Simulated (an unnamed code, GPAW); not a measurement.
# Second-order optical response of SnPbSe2 (model structure)

How strongly does SnPbSe2 (model structure) double the frequency of light? The cell was made here by substitution or stacking, whether or not such a phase is known. The cell is first relaxed with the unnamed code.

Method: DFT, revPBE, plane-wave PAW (GPAW data sets), scalar-relativistic, independent-particle second-harmonic generation, in GPAW 26.7.0.

## (1) Starting point

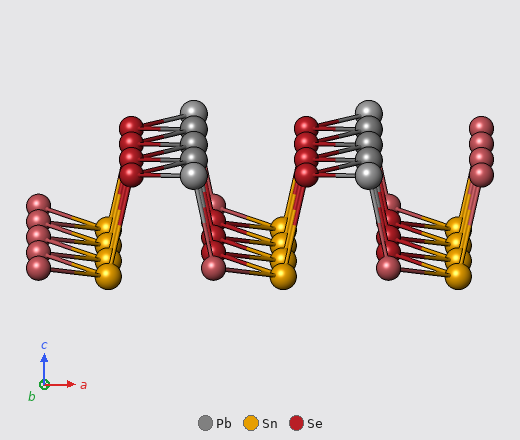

The starting structure, seen nearly edge on (lead grey, tin orange, selenium red). 2×3×1 cells are drawn. Some periodic images of atoms are drawn too.

The cell holds 4 atoms: 1 Pb, 1 Sn and 2 Se. Cell: a = 4.896 Å, b = 4.145 Å, c = 29.892 Å, α = 90.0°, β = 90.0°, γ = 90.0°. All Ge replaced by Pb in a single layer of SnGeSe2. Vacuum lies along c. The height across the vacuum is the one that the program set for its solve, not the one typed.

As a file:

```cif
data_structure
_symmetry_space_group_name_H-M 'P 1'
_symmetry_Int_Tables_number 1
_cell_length_a 4.8964
_cell_length_b 4.1453
_cell_length_c 29.8923
_cell_angle_alpha 90.000
_cell_angle_beta 90.000
_cell_angle_gamma 90.000
_cell_volume 606.72
loop_
_atom_site_label
_atom_site_type_symbol
_atom_site_fract_x
_atom_site_fract_y
_atom_site_fract_z
_atom_site_occupancy
Pb1 Pb 0.48899 0.50000 0.36725 1
Sn2 Sn 0.00000 0.00000 0.26534 1
Se3 Se 0.13242 0.00000 0.36082 1
Se4 Se 0.60198 0.50000 0.28039 1
```

## (2) Relaxation

Spectra hang on bond lengths, so the cell is first brought to its minimum.

This step: DFT, revPBE, plane-wave PAW, default files, scalar-relativistic, relaxation (unnamed code).

input.yaml reads:

```yaml
crystal:
  lattice:
    - [4.89636634, 0.0, 0.0]
    - [0.0, 4.14531651, 0.0]
    - [0.0, 0.0, 18.90971978]
  atoms:
    - { symbol: Pb, position: [0.48898564, 0.5, 0.58054502] }
    - { symbol: Sn, position: [0.0, 0.0, 0.41945498] }
    - { symbol: Se, position: [0.13241914, 0.0, 0.57037869] }
    - { symbol: Se, position: [0.6019789, 0.5, 0.44323649] }
  periodic: [true, true, false]
kpoints:
  mp_grid: { grid: [5, 6, 1] }
scf:
  occupations: { method: fermi_dirac, width: 0.05 }
hamiltonian:
  xc: revpbe
output:
  forces: true
  stress: true
relax:
  f_tol: 0.02
  max_steps: 50
  cell: {}
```

Launch:

```sh
dft run input.yaml --threads 1 --pin off --max-ram 4096MiB --backend cpu --events-out ev --progress --plain --runs-dir out
```

Numbers of over 12 decimals in the logs are rounded to 6 here.

What it wrote:

```text
[...]
F+E_penalty+E_count = -28896.28326851 eV   max|allowed force component| = 1.717e-2 eV/Å   (the final SCF, on the basis selected at the relaxed cell)
  cell:  # Å, volume = 592.4766 Å³
    - [4.524105, 0, 0]
    - [0, 4.381055, 0]
    - [0, 0, 29.892335]
  atoms:
    - { symbol: Pb, position: [0.535768, 0.500000, 0.365359] }
    - { symbol: Sn, position: [0.017718, 0, 0.272493] }
    - { symbol: Se, position: [0.076054, 0, 0.364400] }
    - { symbol: Se, position: [0.593843, 0.500000, 0.271549] }
[key lines of the parts left out:]
SCF converged after 10 iterations
Free energy (F): -28896.283269 eV
Fermi energy:    -3.741591 eV
P = ½ c Tr σ = -0.0207 N/m
```

It took 3.7 min on 1 thread of Arm Neoverse V1, shared host; peak memory 0.72 GiB.

With the open boundary the program solves in a cell lengthened to 29.9 Å along the normal; volumes below are of that cell.

Step by step:

```
step  energy less that of the first step (eV)  largest force component (eV/Å)  volume (Å³)
   1                                   0.0000                          1.5461       606.72
   2                                  -0.3230                          0.6344       611.44
   3                                  -0.3904                          0.1488       615.81
   4                                  -0.4050                          0.0831       617.00
   5                                  -0.4119                          0.0939       615.98
   6                                  -0.4293                          0.1190       607.22
   7                                  -0.4381                          0.0880       593.76
   8                                  -0.4391                          0.0363       593.78
   9                                  -0.4399                          0.0171       592.48
 10*                                  -0.4398                          0.0172       592.48
```

Relaxation steps marked * repeat the geometry before them on a plane-wave basis chosen anew for their cell, so energy and pressure can jump there.

The run keeps the 2 symmetry operations that it works with, so distortions that break them were not tested.

```
cell as run  before  after  change
      a (Å)   4.896  4.524  -7.6 %
      b (Å)   4.145  4.381  +5.7 %
```

The atoms that moved most (Å, along periodic axes as changes of fractional coordinates times the final cell, across vacuum about the mean position):

```
atom      dx     dy      dz  length
 Se3  -0.255  0.000   0.107   0.277
 Se4  -0.037  0.000  -0.264   0.267
 Sn2   0.080  0.000   0.214   0.228
 Pb1   0.212  0.000  -0.057   0.219
```

The relaxed structure:

```
Pb Sn Se
1.0
     4.52410    0.00000    0.00000
     0.00000    4.38106    0.00000
     0.00000    0.00000   29.89234
Pb Sn Se
1 1 2
Direct
  0.53577 0.50000 0.36536
  0.01772 0.00000 0.27249
  0.07605 0.00000 0.36440
  0.59384 0.50000 0.27155
```

The relaxation ends with a largest force component of 0.017 eV/Å.

## (3) Ground state

First the ground state: is it a metal or has it a gap?

This step: DFT, revPBE, plane-wave PAW (GPAW data sets), scalar-relativistic, ground state (GPAW 26.7.0).

The cell differs from the one that the last finished run ended in (c 29.892 → 18.910 Å).

gs.py reads:

```python
from ase import Atoms
from ase.dft.bandgap import bandgap
from gpaw import GPAW, PW, FermiDirac

atoms = Atoms(['Pb', 'Sn', 'Se', 'Se'],
              cell=[[4.524104566400, 0.000000000000, 0.000000000000],
                    [0.000000000000, 4.381055326100, 0.000000000000],
                    [0.000000000000, 0.000000000000, 18.909719780000]],
              scaled_positions=[[0.535768305500, 0.500000000000, 0.574146574200],
                                [0.017717898100, 0.000000000000, 0.427345146300],
                                [0.076054104100, 0.000000000000, 0.572631492200],
                                [0.593843372400, 0.500000000000, 0.425853425800]],
              pbc=[True, True, False])
atoms.calc = GPAW(mode=PW(400), xc='revPBE', kpts={'size': (5, 5, 1), 'gamma': True},
                  occupations=FermiDirac(0.05), maxiter=150, txt='gs.txt')
print('energy (eV)', atoms.get_potential_energy())
print('Fermi level (eV)', atoms.calc.get_fermi_level())
print('valence electrons', atoms.calc.get_number_of_electrons())
print('gap (eV)', bandgap(atoms.calc, output=None)[0])
print('direct gap (eV)', bandgap(atoms.calc, direct=True, output=None)[0])
atoms.calc.write('gs.gpw')
```

Launch:

```sh
OMP_NUM_THREADS=1 python gs.py
```

What it wrote:

```text
__  _  _
 | _ |_)|_||  |
 |__||  | ||/\| - 26.7.0

Versions:
  Python: 3.12.14
  ASE:    3.29.0
  Numpy:  2.5.5
  Scipy:  1.18.1
  Libxc:  7.0.0

Input parameters:
  mode=PW(ecut=400.0),
  kpts=MonkhorstPack(size=(5, 5, 1), gamma=True),
  maxiter=150,
  occupations=Occupations(name='fermi-dirac', width=0.05, fixmagmom=False),
  xc=XC(name='revPBE')

Diagonalizing LCAO Hamiltonian
Converting LCAO to pw mode
[...]
|         24 |         2.940 |     0.000 |
|         25 |         3.224 |     0.000 |

Gap: 1.237 eV
Transition (v -> c):
  (s=0, k=6, n=19, [0.40, 0.00, 0.00]) -> (s=0, k=2, n=20, [0.00, 0.40, 0.00])
Direct/indirect transitions are different
Direct gap: 1.263 eV
Transition at: (s=0, k=6, n=19, [0.40, 0.00, 0.00])
vacuum-level: 3.009  # V

--- standard output ---
energy (eV) -15.350069
Fermi level (eV) -0.765966
valence electrons 40.0
gap (eV) 1.237234
direct gap (eV) 1.263177
[key lines of the parts left out:]
Converged in 11 steps
Free energy:     -15.350069
dipole moment: (-23.478985, -30.935457, 0.075974)  # |e|*Ang
```

Numbers from this step:

- energy: -15.35 eV
- Fermi energy: -0.7660 eV
- gap on the k-mesh: 1.237 eV
- direct gap on the mesh: 1.263 eV
- electrons: 40

There is a gap, 1.24 eV on this mesh (points off the mesh can give less).

## (4) Momentum matrix elements

First the matrix elements, on the mesh without point-group folding.

This step: DFT, revPBE, plane-wave PAW (GPAW data sets), scalar-relativistic, bands at fixed density, momentum matrix elements (GPAW 26.7.0).

nlo.py reads:

```python
from ase.dft.bandgap import bandgap
from gpaw import GPAW, FermiDirac
from gpaw.nlopt.matrixel import make_nlodata

calc = GPAW('gs.gpw').fixed_density(kpts={'size': (12, 12, 1), 'gamma': True}, nbands=42, convergence={'bands': 36},
                                    occupations=FermiDirac(0.001), symmetry={'point_group': False, 'time_reversal': True}, txt='nlo.txt')
print('gap (eV)', bandgap(calc, output=None)[0])
print('direct gap (eV)', bandgap(calc, direct=True, output=None)[0])
print('top band over the Fermi level (eV)', min(calc.get_eigenvalues(kpt=k)[35] for k in range(len(calc.get_ibz_k_points()))) - calc.get_fermi_level())
calc.write('nlo.gpw', mode='all')
make_nlodata('nlo.gpw', ni=0, nf=36).write('mml.npz')
```

Launch:

```sh
OMP_NUM_THREADS=1 python nlo.py
```

What it wrote:

```text
Diagonalizing LCAO Hamiltonian
Converting LCAO to pw mode
convergence criteria:
- Maximum integral of absolute [eigenst]ate change: 4e-08 eV^2 / valence electron
maximum number of iterations: 150

SCF iterations
|iter     |      energy | eigst |  dens |
|iter:   1||             | +2.57 |       |
|iter:   2||             | +1.42 |       |
|iter:   3||             | +0.88 |       |
[...]
|iter:  14||             | -6.75 |       |
|iter:  15||             | -7.23 |       |
|iter:  16||             | -7.68c|       |
SCF steps: 16
  __  _  _
 | _ |_)|_||  |
[...]
Versions:
  Python: 3.12.14
  ASE:    3.29.0
  Numpy:  2.5.5
  Scipy:  1.18.1
  Libxc:  7.0.0

Input parameters:
  mode=PW(ecut=400.0),
  convergence={'bands': 36},
  gpts=array([21, 21, 90]),
  kpts=MonkhorstPack(size=(12, 12, 1), gamma=True),
  maxiter=150,
  nbands=42,
  occupations=Occupations(name='fermi-dirac', width=0.001, fixmagmom=False),
  parallel={},
  symmetry=Symmetry(point_group=False),
  xc=XC(name='revPBE')

--- standard output ---
gap (eV) 1.187003
direct gap (eV) 1.217394
top band over the Fermi level (eV) 7.521296
Calculating momentum matrix elements for spin channel 0.
```

Read-outs, printed or worked out from the files:

```
direct gap on the mesh : 1.217 eV
```

## (5) Second-harmonic generation

The second-order response, which needs sums over three bands.

This step: DFT, revPBE, plane-wave PAW (GPAW data sets), scalar-relativistic, independent-particle second-harmonic generation (GPAW 26.7.0).

shg.py reads:

```python
import numpy as np
from gpaw.mpi import world
from gpaw.nlopt.basic import NLOData
from gpaw.nlopt.shg import get_shg

nlodata = NLOData.load('mml.npz', comm=world)
w = np.linspace(0.05, 6, 121)
for pol in ['xxx', 'xxz', 'xyy', 'xzz']:
    x = get_shg(nlodata, freqs=w, eta=0.1, pol=pol, eshift=0, gauge='lg', out_name=f'shg_{pol}.npy')
    np.savetxt(f'shg_{pol}.txt', np.c_[w, x[1].real * 1e12, x[1].imag * 1e12], fmt='%.5g', header='eV, Re and Im chi(2) in pm/V')
```

Launch:

```sh
OMP_NUM_THREADS=1 python shg.py
```

What it wrote:

```text

--- standard output ---
Calculating SHG spectrum (in 1 cores).
Calculation in the lg gauge for element xxx.

Calculating SHG spectrum (in 1 cores).
Calculation in the lg gauge for element xxz.

Calculating SHG spectrum (in 1 cores).
Calculation in the lg gauge for element xyy.

Calculating SHG spectrum (in 1 cores).
Calculation in the lg gauge for element xzz.
```

Read-outs, printed or worked out from the files:

| Property | Result |
| --- | --- |
| largest chi(2) component at low energy | 717.8 nm pm/V |
| largest chi(2) at a resonance | 2992 nm pm/V |

Sum at mesh points, not converged in k. |χ(2)(−2ω;ω,ω)| against pump photon energy; values in nm pm/V:

```
pump photon energy (eV)   xxx   xxz   xyy   xzz
                    0.5  58.4   227  2018  41.3
                    1.0  58.1   489  1364  16.0
                    1.5   399   456   224  18.4
                    2.0   123  59.3   352  23.3
                    2.5   142  67.4   261  25.6
                    3.0  43.8  20.0  30.7  26.3
                    3.5  58.1  16.6  53.8  43.1
                    4.0  65.9  24.5  74.9  55.2
                    4.5  41.9  19.2  38.2  26.0
                    5.0  1.31  18.3  6.81  37.4
                    5.5  13.1  10.8  35.8  5.62
                    6.0  10.6  12.0  27.4  11.4
```

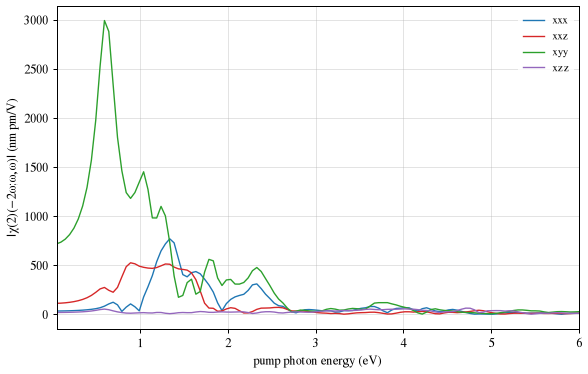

|χ(2)(−2ω;ω,ω)|, plotted against pump photon energy.

## (6) Shift current

Without inversion, absorption moves charge within the cell, which gives a direct current under uniform light.

This step: DFT, revPBE, plane-wave PAW (GPAW data sets), scalar-relativistic, independent-particle shift current (GPAW 26.7.0).

shift.py reads:

```python
import numpy as np
from gpaw.mpi import world
from gpaw.nlopt.basic import NLOData
from gpaw.nlopt.shift import get_shift

nlodata = NLOData.load('mml.npz', comm=world)
w = np.linspace(0.0, 8, 121)
for pol in ['xxx', 'xxz', 'xyy', 'xzz']:
    x = get_shift(nlodata, freqs=w, eta=0.1, pol=pol, eshift=0, Etol=0.01, out_name=f'shift_{pol}.npy')
    np.savetxt(f'shift_{pol}.txt', np.c_[w, x[1].real * 1e6], fmt='%.5g', header='eV, sigma in uA/V^2')
```

Launch:

```sh
OMP_NUM_THREADS=1 python shift.py
```

What it wrote:

```text

--- standard output ---
Calculating shift current (in 1 cores).
Calculation for element xxx.

Calculating shift current (in 1 cores).
Calculation for element xxz.

Calculating shift current (in 1 cores).
Calculation for element xyy.

Calculating shift current (in 1 cores).
Calculation for element xzz.
```

This step gave:

* largest shift conductivity in size: 87.47 nm uA/V²

Sum at mesh points, not converged in k. Shift-current conductivity against photon energy; values in nm uA/V²:

```
photon energy (eV)    xxx    xxz    xyy      xzz
                 0      0      0      0        0
                 1   1.84  0.628  -2.75  -0.0783
                 2  -37.5   12.8  -46.2     3.68
                 3   33.5   22.5   31.5    -5.76
                 4  -10.2   4.98  0.888     10.1
                 5  -2.32   16.4   9.30    -32.6
                 6  -5.47  -2.45   15.4   -0.973
                 7  -7.62   1.41   1.08    -2.35
                 8  -5.98   1.07   10.4     3.73
```

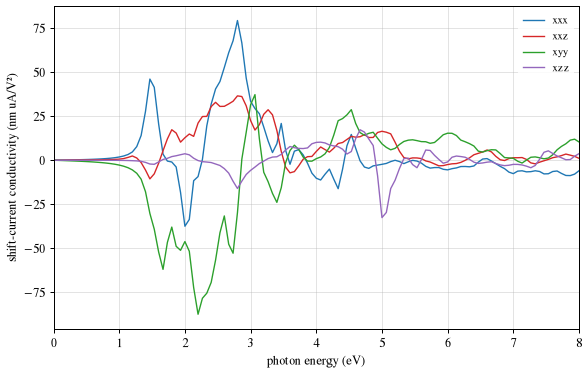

Shift-current conductivity against photon energy.

## (7) Broadening in the shift current, 0.2 eV

Only the lines' width or shape changes, not the transitions.

shift.py reads:

```python
import numpy as np
from gpaw.mpi import world
from gpaw.nlopt.basic import NLOData
from gpaw.nlopt.shift import get_shift

nlodata = NLOData.load('mml.npz', comm=world)
w = np.linspace(0.0, 8, 121)
for pol in ['xxx', 'xxz']:
    x = get_shift(nlodata, freqs=w, eta=0.2, pol=pol, eshift=0, Etol=0.01, out_name=f'shift_{pol}.npy')
    np.savetxt(f'shift_{pol}.txt', np.c_[w, x[1].real * 1e6], fmt='%.5g', header='eV, sigma in uA/V^2')
```

Launch:

```sh
OMP_NUM_THREADS=1 python shift.py
```

What it wrote:

```text

--- standard output ---
Calculating shift current (in 1 cores).
Calculation for element xxx.

Calculating shift current (in 1 cores).
Calculation for element xxz.
```

This step gave:

```
largest shift conductivity in size : 52.33 nm uA/V²
```

Sum at mesh points, not converged in k. Shift-current conductivity against photon energy; values in nm uA/V²:

```
photon energy (eV)    xxx    xxz
               0.0      0      0
               0.5  0.781  0.336
               1.0   3.32  0.986
               1.5   22.5  -1.50
               2.0  -12.9   13.4
               2.5   35.0   27.2
               3.0   34.5   23.3
               3.5   9.49   6.22
               4.0  -4.81   5.12
               4.5   2.55   11.0
               5.0  -1.68   12.8
               5.5  -1.27   2.13
               6.0  -4.11  -1.12
               6.5  -1.60   3.14
               7.0  -5.56   1.21
               7.5  -6.36  0.569
               8.0  -5.15   2.13
```

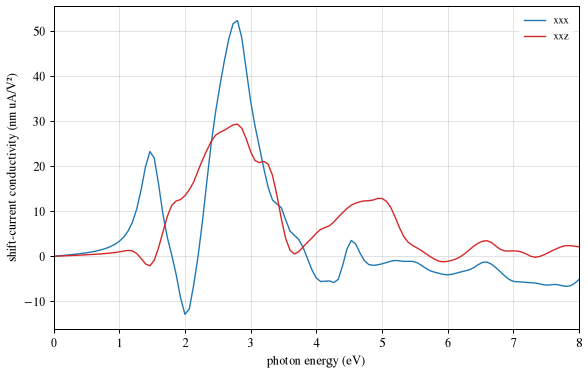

Shift-current conductivity, plotted against photon energy.

## (8) Results

```yaml
largest_chi_2_component_at_low_energy_second_harmonic_generation_xyy: 718 nm pm/V
largest_shift_conductivity_in_size_shift_current: 87.5 nm uA/V²
largest_shift_conductivity_in_size_broadening_in_the_shift_current_0p2_ev: 52.3 nm uA/V²
```

The largest component at low energy is 718 nm pm/V; the highest resonance of the components run reaches 2992 nm pm/V on the program's fine grid, a height that hangs on mesh and broadening. Heights and fine structure depend on the k-mesh and the broadening typed. These are independent-particle sums without local fields or excitons, and a gap that is too small makes χ(2) too large. The scripts print values over the cell's volume; the tables give them times the cell height, 1.89 nm. Spin-orbit coupling is left out although heavy atoms are present.

[Machine, clock and banner lines and Python warnings are left out of the logs.]

[Logs are printed without paths, hosts, clocks, repeated set-up lines and the standing remarks that a program may print on its own settings, such as how far it seeks lower states.]

[Hosts, paths, dates, database ids (printed as entryN), source tags and the programs' standing remarks are cut or masked in the printed files.]
